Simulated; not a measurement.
# Optical response of a layer of GeSe, part 2 of 2

Wanted: the polarisability per area and the absorbance of a GeSe sheet.

DFT, PBE, plane-wave PAW, default files, scalar-relativistic, independent-particle optical response without local fields.

So far: Set-up; Relaxation.

In doubt: the program warns that the response may not be converged on this k-mesh (step 5), which bears on dielectric and field responses.

### Step 3. Ground state and bands

The self-consistent density comes first; it also tells whether there is a gap, which decides the occupations and the need for a Drude term.

This step: DFT, PBE, plane-wave PAW, default files, scalar-relativistic, ground state.

The cell differs from the one that the last finished run ended in (c 29.368 → 17.600 Å).

The input, input.yaml:

```yaml
crystal:
  lattice:
    - [4.2774054365, 0.0, 0.0]
    - [0.0, 3.974045809, 0.0]
    - [0.0, 0.0, 17.6]
  atoms:
    - { symbol: Se, position: [-0.0112734127, 0.0, 0.4260244538] }
    - { symbol: Se, position: [0.4887265873, 0.5, 0.5739755462] }
    - { symbol: Ge, position: [0.9022734127, 0.0, 0.5687436234] }
    - { symbol: Ge, position: [0.4022734127, 0.5, 0.4312563766] }
kpoints:
  mp_grid: { grid: [6, 7, 1] }
  band_path:
    path:
      - [0.0, 0.0, 0.0]
      - [-0.5, 0.0, 0.0]
      - [-0.5, -0.5, 0.0]
      - [0.0, -0.5, 0.0]
      - [0.0, 0.0, 0.0]
      - [-0.5, -0.5, 0.0]
    npoints: 12
scf:
  occupations: { method: fermi_dirac, width: 0.05 }
  n_extra_bands: 8
hamiltonian:
  xc: pbe
  pseudopotentials: { kind: paw }
output:
  forces: true
  stress: true
  populations: true
  write_bands: true
  write_density: true
  write_potential: true
  elf: true
  volumetric_format: npy
```

Run with:

```
> dft run input.yaml --threads 4 --pin off --max-ram 8192MiB --backend cpu --events-out ev --progress --plain --runs-dir out
```

Numbers of over 12 decimals in the logs are rounded to 6 here.

Output:

```text
[...]
Crystal: 4 atoms, lattice volume = 299.175 Å³
Basis set: ecut = 420 eV, 5837 PW (Γ), exchange–correlation on 60×54×240 points (8 copies of the dense FFT grid, shifted against one another)
Bands: 38, of which v1, the nominal top of the filled ones, is band 30 counted from 1 (29 counted from 0)
Symmetry: 4 space group operations
[...]
k-points: 16 of 42 (time reversal used)
[...]
SCF iter   1: F=—  HF=-19528.940051 eV  |F-HF|=—  |Δ(HF+E_count)|=         —  Δρ=1.31e-3  dr2=2.09e-2  ethr=1.77e-3  ⟨swp⟩=7.6  Hψ=2562  notcnv=0  defer=3
[...]
SCF iter   7: F=-19528.934189 eV  HF=-19528.934189 eV  |F-HF|=4.84e-8  |Δ(HF+E_count)|=   6.52e-8  Δρ=2.22e-6  dr2=1.44e-8  ethr=1.67e-10  ⟨swp⟩=16.3  Hψ=4455  notcnv=0
SCF 1 converged in 7 iterations: F = -19528.934189 eV  dr2 = 1.44e-8
  Residual-converged pass: ⟨swp⟩=1.0  Hψ=672  notcnv=0  max |occ|·‖R‖ = 7.0e-9 eV (tolerance 1.0e-8 eV)  dr2=1.44e-8  dr2_onsite=1.67e-8  max |Δocc| = 4.9e-16
[...]
NSCF: frozen V_eff on 61 k-points
WARN: The input density's exchange-correlation potential varies sharply where the density is thin. Do not read a vacuum level from v_tot or v_xc, or from such a field of the output density. On a cell that repeats whose density bears no net charge and no dipole along the vacuum's axis use v_es (v_loc + v_h of the components); under efield.dipole_correction with no amplitude use v_es + v_field, which holds any external [...]
SCF converged after 7 iterations
Free energy (F): -19528.934189 eV
[...]
Internal energy: -19528.934189 eV  (E = F + TS)
E sigma→0 (E₀):  -19528.934189 eV
Entropy (-TS):   -0.000000 eV (-0.000 meV/atom)
Fermi energy:    0.009466 eV
[...]
--- Forces (eV/Å), atoms counted from 1 ---
  atom   1  Se     0.00015895     0.00000000     0.00015624
  atom   2  Se     0.00015895     0.00000000    -0.00015624
  atom   3  Ge    -0.00015122     0.00000000     0.00034879
  atom   4  Ge    -0.00015122     0.00000000    -0.00034879
  max |Σ_I F_I| component: 1.55e-5 eV/Å
--- Stress (GPa, compression-positive) ---
        0.005075       0.000000       0.000000
        0.000000      -0.000089       0.000000
        0.000000       0.000000       0.000311
  P = ⅓ Tr σ = 0.0018 GPa (0.018 kbar)
--- Band table (eV; the first three rows and the last of 16) ---
  k-point 0: bands = [... 26 lower, -3.7087, -2.3291, -2.3261, -1.2556, 1.1157, 2.2848, 2.9355, 3.5636, ... 4 higher]
  k-point 1: bands = [... 26 lower, -3.5504, -2.4694, -1.8672, -1.3181, 1.1490, 2.4997, 2.7955, 2.9097, ... 4 higher]
  k-point 2: bands = [... 26 lower, -3.1562, -2.3711, -1.5621, -1.2834, 1.2428, 1.3593, 1.8474, 2.5858, ... 4 higher]
  k-point 15: bands = [... 26 lower, -4.0309, -4.0309, -2.3112, -2.3112, 2.6678, 2.6678, 4.5473, 4.5473, ... 4 higher]
--- Löwdin populations: 4 sites ---
  site symbol       q [e]
     0     Se     16.1289
     1     Se     16.1289
     2     Ge     13.8030
     3     Ge     13.8030
  spilling = 0.002268 (of n_electrons = 60.000000)
```

Elapsed: 11 s, on 4 threads of Arm Neoverse V2, shared host; peak memory 0.83 GiB.

The column dr2 measures how far the density is from self-consistency, as an energy; F and HF (Harris–Foulkes) agree once it is small.

Numbers from this step:

- free energy: -19528.9342 eV
- Fermi energy: 0.009466 eV
- gap by band count: 1.359 eV
- electrons: 60
- symmetry operations: 4
- gap on the path: 1.186 eV
- least direct gap on the path: 1.195 eV

There is a gap, 1.19 eV on the path, so no carriers' term is needed.

Electronic bands along the path, in eV, zero at the Fermi level; v1 is the highest filled band, c1 the lowest empty one:

```
point     v4     v3     v2     v1    c1    c2    c3    c4
    Γ  -3.72  -2.34  -2.34  -1.26  1.11  2.27  2.93  3.55
    X  -2.47  -2.47  -0.96  -0.96  1.07  1.07  1.78  1.78
    S  -4.18  -4.18  -2.32  -2.32  2.66  2.66  4.59  4.59
    Y  -2.65  -2.65  -1.35  -1.35  0.94  0.94  1.37  1.37
    Γ  -3.72  -2.34  -2.34  -1.26  1.11  2.27  2.93  3.55
    S  -4.18  -4.18  -2.32  -2.32  2.66  2.66  4.59  4.59
```

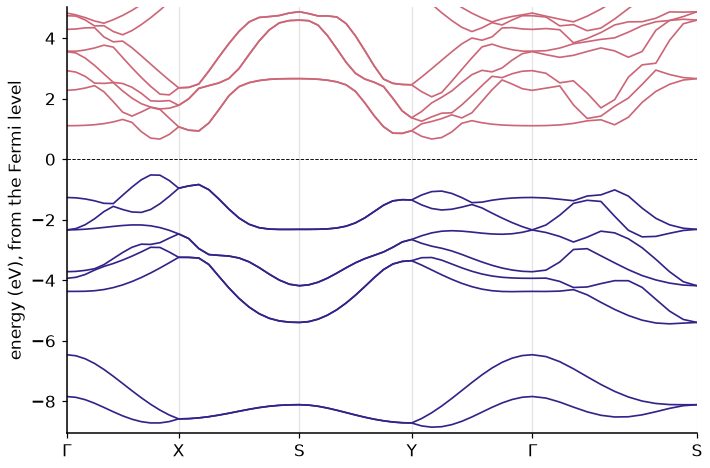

Electronic bands along the path; lines of filled and empty bands in two colours.

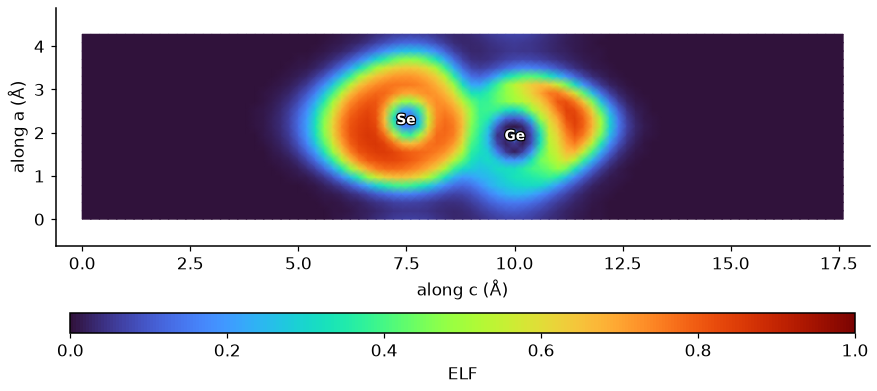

ELF in the ca plane at fractional y = 0.000, with atoms of Se and Ge within 0.2 Å of it. It is the smooth field of the valence electrons, not physical close to the nuclei. The map starts off the cell's origin, so that atoms lie inside it.

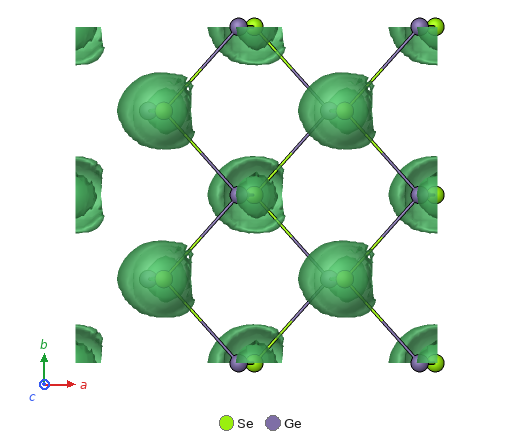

Surface of ELF = 0.78. 2×2×1 cells are drawn.

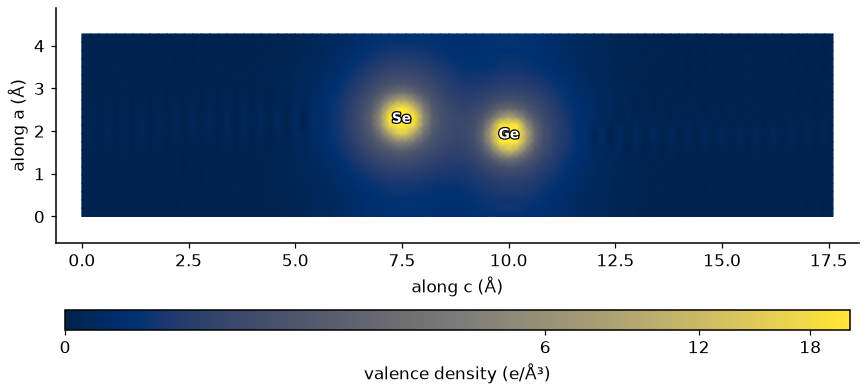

Valence density in the ca plane at fractional y = 0.000, with atoms of Se and Ge within 0.2 Å of it. It is the smooth field of the valence electrons, not physical close to the nuclei. The map starts off the cell's origin, so that atoms lie inside it. The colour scale is stretched toward low values.

### Step 4. Spectrum

With the density converged, the vertical transitions are summed over the zone.

This step: DFT, PBE, plane-wave PAW, default files, scalar-relativistic, independent-particle optical response without local fields.

input.yaml, the sections that differ from step 3:

```yaml
kpoints:
  mp_grid: { grid: [6, 7, 1] }
scf:
  occupations: { method: fixed }
output:
  optics:
    e_range: [0, 15]
    de: 0.05
    sigma: 0.1
    nscf_kmesh: { grid: [12, 12, 1] }
    bands: { spectra_wanted_up_to: 15 }
# crystal, hamiltonian: as in step 3
```

Output:

```text
[...]
Crystal: 4 atoms, lattice volume = 299.175 Å³
Basis set: ecut = 420 eV, 5837 PW (Γ)
Bands: 36, of which v1, the nominal top of the filled ones, is band 30 counted from 1 (29 counted from 0)
Symmetry: 4 space group operations
[...]
k-points: 16 of 42 (time reversal used)
[...]
SCF iter   1: F=—  HF=-19528.939996 eV  |F-HF|=—  |Δ(HF+E_count)|=         —  Δρ=1.31e-3  dr2=2.15e-2  ethr=1.77e-3  ⟨swp⟩=4.9  Hψ=1923  notcnv=0  defer=59
[...]
SCF iter  10: F=-19528.934156 eV  HF=-19528.934156 eV  |F-HF|=6.18e-11  |Δ(HF+E_count)|=  9.46e-10  Δρ=3.02e-8  dr2=2.91e-12  ethr=1.00e-12  ⟨swp⟩=10.2  Hψ=2594  notcnv=0
SCF 1 converged in 10 iterations: F = -19528.934156 eV  dr2 = 2.91e-12
[...]
output.optics: what the bands over the 95 summed would add to eps1, eps2 and the energy-loss function is held between a lower and an upper bound (6 Lanczos steps). eps1, eps2 and their loss function (loss_summed_bands) are given on every row as the summed bands alone make them. Along an axis, on a row where the two bounds hold the loss function to about 1 % of the greater of itself and 0.5 % of |1/eps|, its cell (loss_completed) is given, with the completed eps1 and eps2 that it is formed of (a cell that is left empty reads nan in the table and null in the record). The two bounds hold it so along every axis on all 301 rows up to 15.000 eV. [rest of the remark cut]
SCF converged after 10 iterations
Free energy (F): -19528.934156 eV
[...]
Internal energy: -19528.934156 eV  (E = F + TS)
E sigma→0 (E₀):  -19528.934156 eV
Fermi energy:    -0.670054 eV
[...]
--- Band table (eV; the first three rows and the last of 16) ---
  k-point 0: bands = [... 26 lower, -3.7087, -2.3291, -2.3261, -1.2556, 1.1158, 2.2848, 2.9355, 3.5624, ... 2 higher]
  k-point 1: bands = [... 26 lower, -3.5504, -2.4693, -1.8672, -1.3181, 1.1491, 2.4997, 2.7955, 2.9097, ... 2 higher]
  k-point 2: bands = [... 26 lower, -3.1562, -2.3710, -1.5621, -1.2834, 1.2428, 1.3594, 1.8474, 2.5858, ... 2 higher]
  k-point 15: bands = [... 26 lower, -4.0309, -4.0309, -2.3112, -2.3112, 2.6678, 2.6678, 4.5473, 4.5473, ... 2 higher]
```

Wall time 1.7 min (4 threads); peak memory 1.9 GiB; 6.8 min of CPU time.

Numbers from this step:

- static polarisability along x: 9.231 Å
- onset (0.5 % absorbance, or the direct gap if higher): 1.195 eV
- strongest absorbance peak: 2.267 eV
- peak absorbance: 26.77 %
- least direct gap on the mesh: 1.195 eV
- bands summed: 95
- spectra valid up to: 20.46 eV
- program's estimate of the k-sum error in Im epsilon: 0.1 %
- electrons in the f-sum: 21.12

The absorbance of the free sheet has structure finer than the step of the table below, so its rows give means over 1 eV, whole bins alone (the curve runs from 0 to 15 eV). Peaks (eV: height): E ∥ x 2.2: 26.6, 3.6: 17.2, 8.2: 11.4; E ∥ y 2.2: 28.1, 3.7: 15.6, 6.0: 11.2, 8.7: 9.91.

The absorbance of the free sheet by photon energy; means over each step:

```
photon energy (eV)  E ∥ x (%)  E ∥ y (%)
                 1       1.63      0.895
                 2       13.0       16.9
                 3       16.9       15.7
                 4       13.1       12.3
                 5       8.36       8.70
                 6       5.75       7.43
                 7       5.02       5.83
                 8       8.11       6.62
                 9       7.63       7.25
                10       5.27       4.94
                11       4.57       3.64
                12       3.33       2.99
                13       2.64       2.47
                14       2.22       2.24
```

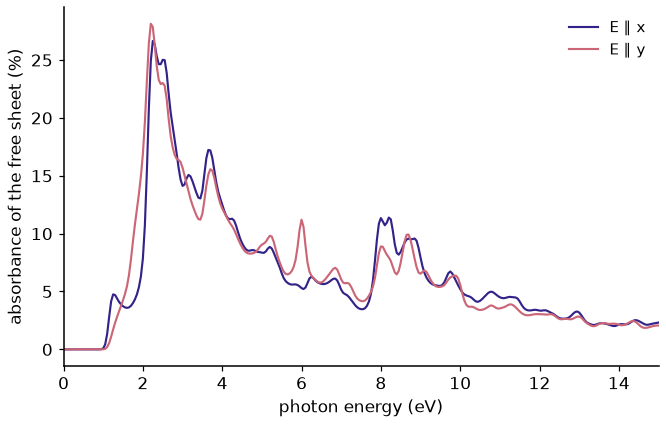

Absorbance of the free sheet, plotted against photon energy.

The Im polarisability per area has structure finer than the step of the table below, so its rows give means over 1 eV, whole bins alone (the curve runs from 0 to 15 eV). Peaks (eV: height): E ∥ x 2.2: 26.5; E ∥ y 2.2: 29.2.

Im polarisability per area against photon energy; means over each step:

```
photon energy (eV)  E ∥ x (Å)  E ∥ y (Å)
                 1       2.06       1.07
                 2       12.2       16.4
                 3       11.3       10.3
                 4       6.13       5.65
                 5       2.89       3.02
                 6       1.60       2.12
                 7       1.20       1.40
                 8       1.74       1.39
                 9       1.46       1.38
                10      0.882      0.826
                11      0.686      0.540
                12      0.453      0.404
                13      0.329      0.307
                14      0.255      0.257
```

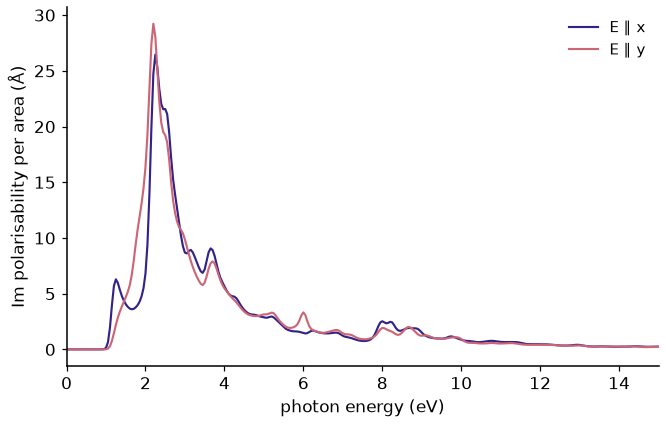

Im polarisability per area, plotted against photon energy.

Table of Re polarisability per area by photon energy:

```
photon energy (eV)  E ∥ x (Å)  E ∥ y (Å)
                 0       9.23       9.87
                 1       12.9       12.7
                 2       19.7       19.3
                 3      -3.46      -4.81
                 4      -4.34      -3.99
                 5      -2.61      -2.16
                 6      -1.80      -1.89
                 7      -1.44      -1.75
                 8     -0.293     -0.749
                 9      -1.79      -1.48
                10      -1.37      -1.56
                11      -1.06      -1.02
                12     -0.934     -0.879
                13     -0.832     -0.778
                14     -0.628     -0.642
                15     -0.555     -0.556
```

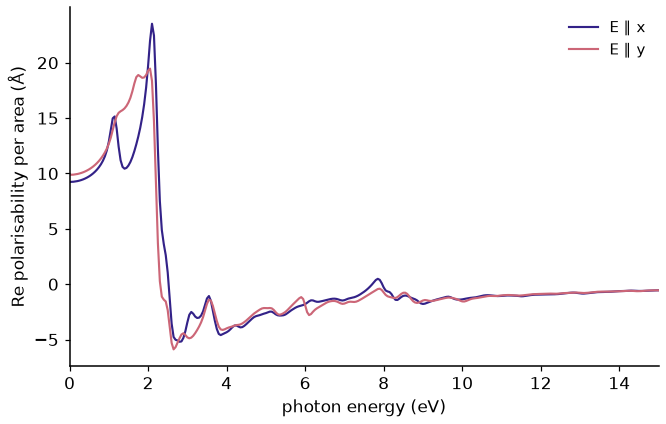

Re polarisability per area against photon energy.

### Step 5. Static response with local fields

A static field by perturbation theory: the induced potential is included, and the Born charges come with it.

This step: DFT, PBE, plane-wave PAW, default files, scalar-relativistic, static field response by perturbation theory with local fields.

input.yaml, the sections that differ from step 4:

```yaml
crystal:
  lattice:
    - [4.2774054365, 0.0, 0.0]
    - [0.0, 3.974045809, 0.0]
    - [0.0, 0.0, 17.6]
  atoms:
    - { symbol: Se, position: [-0.0112734127, 0.0, 0.4260244538] }
    - { symbol: Se, position: [0.4887265873, 0.5, 0.5739755462] }
    - { symbol: Ge, position: [0.9022734127, 0.0, 0.5687436234] }
    - { symbol: Ge, position: [0.4022734127, 0.5, 0.4312563766] }
  periodic: [true, true, false]
dielectric: {}
# kpoints, scf, hamiltonian: as in step 4
# output: removed
```

Output:

```text
[...]
Warning: crystal.symmetry: narrowed to the stabiliser of the run's FFT grids — unitary ops 4 → 2. A dielectric: run reduces its k-points by its symmetry operations and, unless it solves one direction alone, fills in the field directions that it does not solve by them, which is exact only for operations that map its FFT grids onto themselves: under any other, a row that it fills in would bear another direction's share of the grids' error, or an atom's Born charges a like atom's. Excluded: 2 operations. The run can therefore solve more perturbations, solve them on more k-points, or both, and cost more. [rest of the remark cut]
[...]
Crystal: 4 atoms, lattice volume = 493.093 Å³
Basis set: ecut = 420 eV, 9639 PW (Γ), exchange–correlation on 60×54×400 points (8 copies of the dense FFT grid, shifted against one another)
Bands: 36, of which v1, the nominal top of the filled ones, is band 30 counted from 1 (29 counted from 0)
Symmetry: 4 space group operations
k-points: 22 of 42 (irreducible under 1 space group operation, time reversal used)
[...]
SCF iter   1: F=—  HF=-19528.942333 eV  |F-HF|=—  |Δ(HF+E_count)|=         —  Δρ=1.02e-3  dr2=2.21e-2  ethr=1.77e-3  ⟨swp⟩=6.4  Hψ=2901  notcnv=0  defer=87
[...]
SCF iter   9: F=-19528.934187 eV  HF=-19528.934187 eV  |F-HF|=8.80e-10  |Δ(HF+E_count)|=   1.33e-8  Δρ=1.39e-7  dr2=6.11e-11  ethr=1.00e-12  ⟨swp⟩=15.9  Hψ=4701  notcnv=0
SCF 1 converged in 9 iterations: F = -19528.934187 eV  dr2 = 6.11e-11
[...]
DFPT response loops at Γ: preconditioner auto → none (the input reference at scf.mixing.eps_inf says where Resta's filter doesn't serve); β = 0.50; Broyden in place of MSR1
── the response to a field inside a basis, on 14×16×1 k-points: an SCF that follows is theirs, and a resumed run solves both again ──
Bands: 31, of which v1, the nominal top of the filled ones, is band 30 counted from 1 (29 counted from 0)
k-points: 56 of 224 (irreducible under 2 space group operations, time reversal used)
[...]
Eigensolver: Dense (56 Hₖ)
SCF iter   1: F=—  HF=-19528.905281 eV  |F-HF|=—  |Δ(HF+E_count)|=         —  Δρ=9.58e-5  dr2=4.20e-5  ethr=1.00e-1
[...]
SCF iter   4: F=-19528.905289 eV  HF=-19528.905289 eV  |F-HF|=9.91e-8  |Δ(HF+E_count)|=   6.12e-7  Δρ=2.77e-6  dr2=3.01e-8  ethr=1.85e-9
SCF 1 converged in 4 iterations: F = -19528.905289 eV  dr2 = 3.01e-8
[...]
WARN: field response: inside a basis, on 14×16×1 points, no mesh in reach settles it: take ε∞, Z* and everything formed from them with what they may err, as stated (eps_inf_uncertainty, zstar_uncertainty_e), and compare with field_mesh: kpoints on a denser kpoints.mp_grid
SCF converged after 9 iterations
Free energy (F): -19528.934187 eV
[...]
Internal energy: -19528.934187 eV  (E = F + TS)
E sigma→0 (E₀):  -19528.934187 eV
Fermi energy:    -4.719916 eV
[...]
--- Band table (eV; the first three rows and the last of 22) ---
  k-point 0: bands = [... 26 lower, -7.7585, -6.3789, -6.3759, -5.3054, -2.9343, -1.7651 (-1.7651°), -1.1142 (-1.1142°), -0.4700 (-0.4700°), ... 2 higher]
  k-point 1: bands = [... 26 lower, -7.6003, -6.5192, -5.9171, -5.3679, -2.9010, -1.5502 (-1.5502°), -1.2544 (-1.2544°), -1.1402 (-1.1401°), ... 2 higher]
  k-point 2: bands = [... 26 lower, -7.2060, -6.4209, -5.6119, -5.3332, -2.8070, -2.6906, -2.2025, -1.4641, ... 2 higher]
  k-point 21: bands = [... 26 lower, -8.0808, -8.0808, -6.3610, -6.3610, -1.3821, -1.3821, 0.4974, 0.4974, ... 2 higher]
  ° read free of the cell's end (the report's vacuum.weakly_bound_levels)
--- Dielectric response (ions clamped): 3 representative field directions + reference, inside a basis on a mesh of 224 k-points (Σ response iterations 18) ---
  ε∞ (high-frequency dielectric tensor):
        4.714009     0.000000     0.000000
        0.000000     5.096442     0.000000
        0.000000     0.000000     1.175022
  α∞ (the layer's polarisability for a field applied outside it; Å, Gaussian; ε∞ is over the cell's 29.008 Å):
        8.573321     0.000000     0.000000
        0.000000     9.456118     0.000000
        0.000000     0.000000     0.404015
  Born effective charges Z* (e; rows j = field, columns β = displacement):
    site 0:
        -3.13076    0.00000    0.55330
         0.00000   -4.20083    0.00000
         0.03534   -0.00000   -0.17226
    site 1:
        -3.13076    0.00000   -0.55330
         0.00000   -4.20083   -0.00000
        -0.03534    0.00000   -0.17226
    site 2:
         3.13076    0.00000   -0.86724
        -0.00000    4.20083    0.00000
        -0.02127    0.00000    0.17226
    site 3:
         3.13076    0.00000    0.86724
        -0.00000    4.20083    0.00000
         0.02127    0.00000    0.17226
  Z* charge neutrality: 4.920e-3 e pre-enforcement
  solved inside a basis spanned on kpoints, on 14×16×1 k-points, which do not settle them: ε∞ is read to err by 4.5e-2, Z* by 4.3e-2 e (field_mesh: kpoints solves on kpoints); Z* is corrected for what the basis lacks
```

It took 2.2 min on 4 threads; peak memory 2.5 GiB; 8.4 min of CPU time.

Numbers from this step:

```
static polarisability along x : 8.573 Å
```

Polarisability per area with local fields (Å):

```
8.57 0.00 0.00
0.00 9.46 0.00
0.00 0.00 0.40
```

Diagonal elements. Born, by row:

```
atom  Z*xx (e)  Z*yy (e)  Z*zz (e)
 Se1    -3.131    -4.201    -0.172
 Se2    -3.131    -4.201    -0.172
 Ge3     3.131     4.201     0.172
 Ge4     3.131     4.201     0.172
```

The principal values of the polarisability per area with local fields are 0.40, 8.57 and 9.46 Å.

### Step 6. Results

| Property | Result |
| --- | --- |
| gap on the path | 1.19 eV |
| least direct gap on the path | 1.20 eV |
| static polarisability along x | 9.23 Å |
| onset (0.5 % absorbance, or the direct gap if higher) | 1.20 eV |
| strongest absorbance peak | 2.27 eV |
| peak absorbance | 26.8 % |
| static polarisability along x (static response with local fields) | 8.57 Å |

At this level (PBE, independent particles) the GeSe sheet has a static in-plane polarisability of 9.23 Å (8.57 Å with local fields) and absorbs 26.6 % of green light at normal incidence (E ∥ x). The gap on the path, 1.19 eV, is indirect by a hair: the least direct gap lies 9 meV higher. Lines 0.1 eV wide carry a tail of absorption under the direct gap, past the threshold already at 1.05 eV. In the base run the highest peak of the absorbance is 26.8 % of normally incident light, at 2.27 eV (E ∥ x, up to 15 eV). With local fields and the functional's kernel the static response is 8.57 against 9.23 for independent particles (-7 %). In the base spectrum excitons and phonon-assisted transitions are missing, and so are local fields; PBE gaps are as a rule too small, which pulls the onset down and the polarisability up. In the base run ε includes the program's bounded estimate of what the bands above those summed add. In the base run the cell is 17.6 Å high, and the in-plane polarisability is (ε − 1) times that height over 4π; a run in another cell uses its own height. Besides steps told in other documents, this task had 2 steps that ran out of time; those not told in a step above aren't shown.

[Logs are printed without paths, hosts, clocks, repeated set-up lines and the standing remarks that a program may print on its own settings, such as how far it seeks lower states.]

[Hosts, paths, dates, database ids (printed as entryN), source tags and the programs' standing remarks are cut or masked in the printed files.]
